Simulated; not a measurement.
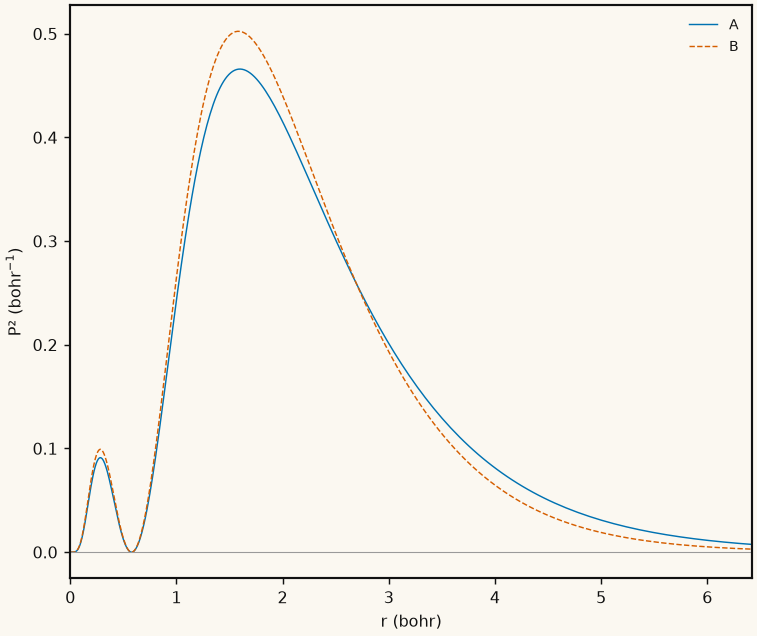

Atomic zirconium (Zr) was computed in two configurations: [Kr] 4d2 5s1 6f1 (4d3/2: 2, 6f5/2: 1); [Kr] 4d2 5s2 (4d3/2: 2). The calculation used the in-house radial solver at this level: Dirac Kohn-Sham, BLYP, spin-unpolarised, spherical densities, finite nucleus.

The plot shows P² of the 4d3/2 orbital in both runs (large components where relativistic).

> Which curve belongs to which run?

A is [Kr] 4d2 5s2 (4d3/2: 2) (⟨r⟩ = 2.29 bohr, eigenvalue −3.47 eV); B is [Kr] 4d2 5s1 6f1 (4d3/2: 2, 6f5/2: 1) (⟨r⟩ = 2.14 bohr, eigenvalue −9.00 eV). The orbital is smaller where the other electrons screen the nucleus less.

Run times: of two timed runs behind this, the shorter took 0.11 s of wall time and the longer 0.18 s, on one thread (processor not recorded).
